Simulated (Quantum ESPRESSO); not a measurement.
# Infrared spectrum of KMgF₃ from first principles

KMgF₃, cubic, space group Pm3̄m (No. 221), with a = 3.907 Å. The modes were computed with LDA in Quantum ESPRESSO (a plane-wave cutoff of 1143 eV and 6 × 6 × 6 k-points), at the computed lattice constants. Each line is drawn with a width of 12 cm⁻¹, chosen for the plot; the lines are those of transverse modes, and the longitudinal ones of polar modes lie higher.

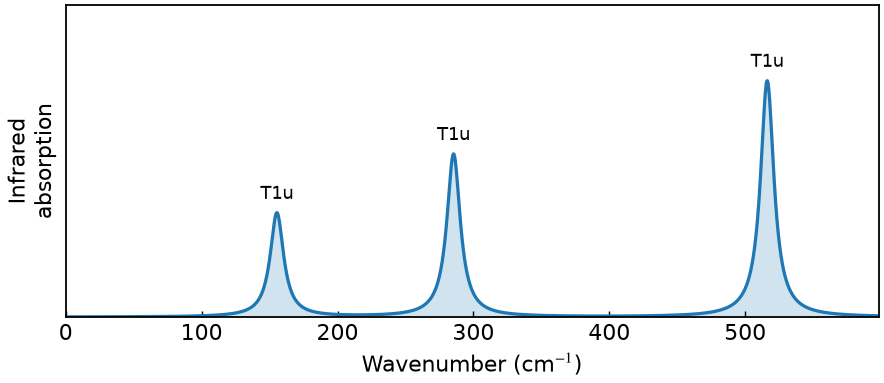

## Exercises

1. At which wavenumber is the strongest infrared line?
2. How many lines does the infrared spectrum show, counting those above 3 % of the strongest?

## Answers

1. 516.2 cm⁻¹.
2. Three, although there are 12 optical modes at the zone centre.

Wall times in the study that this comes from, which may hold more runs than are used here (LDA, KMgF3, 5 atoms, k-mesh 6×6×6, cutoff 84 Ry), on shared hosts:

| program | run | hardware | wall time |
| --- | --- | --- | --- |
| Quantum ESPRESSO's pw.x | SCF | 4 MPI ranks of Intel Xeon at 2.70GHz | 20 s |
| Quantum ESPRESSO's ph.x | phonons by linear response | 4 MPI ranks of Intel Xeon at 2.70GHz | 9.2 min |
| Quantum ESPRESSO's dynmat.x | zone-centre modes, IR and Raman | 1 thread of Intel Xeon at 2.70GHz | 0.79 s |

Each time is that of one step. Some steps read the files of earlier runs, which need not all be listed here.

[This study's Quantum ESPRESSO runs used version 7.5.]
